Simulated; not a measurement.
# Phonon branches of LaPt₂

LaPt₂ (space group Fd3̄m, No. 227), a = 7.746 Å. The plot shows phonons computed with PBEsol by density-functional perturbation theory on 3 × 3 × 3 wavevectors (a plane-wave cutoff of 420 eV and 9 × 9 × 9 k-points), at the computed lattice constants. The density of states is smoothed a little. Dots mark the points of the path between which the lines are smooth curves.

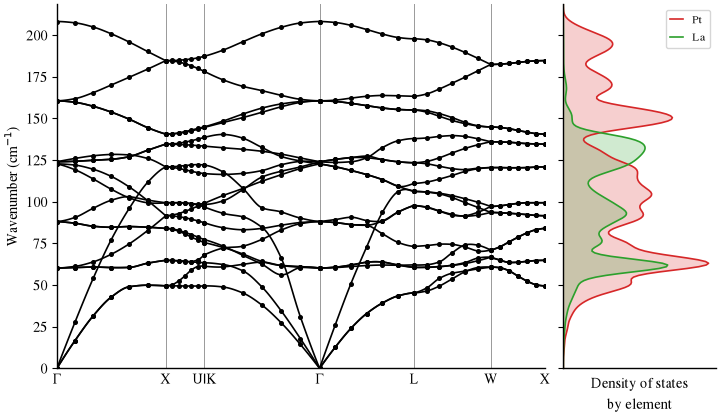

## Exercises

1. Which of the acoustic branches coincide along a line from Γ?
2. What is the highest frequency on the path, in cm⁻¹ and in meV?
3. How many atoms does the primitive cell hold, judging by the number of branches?

## Answers

1. Along Γ–X, for example, the two lowest branches coincide: they are the transverse acoustic pair, which reaches 49.5 cm⁻¹ at X.
2. 208 cm⁻¹, which is 25.8 meV.
3. Six: there are 18 branches, three for each atom.

Cost of the run (DFPT phonons and electron-phonon coupling, PBEsol, LaPt2, 6 atoms, k-mesh 9×9×9, cutoff 420 eV, q-mesh 3×3×3, dense mesh 12×12×12): 87 s of wall time on 1 × NVIDIA GB200 with 16 threads of Arm Neoverse V2, shared host.
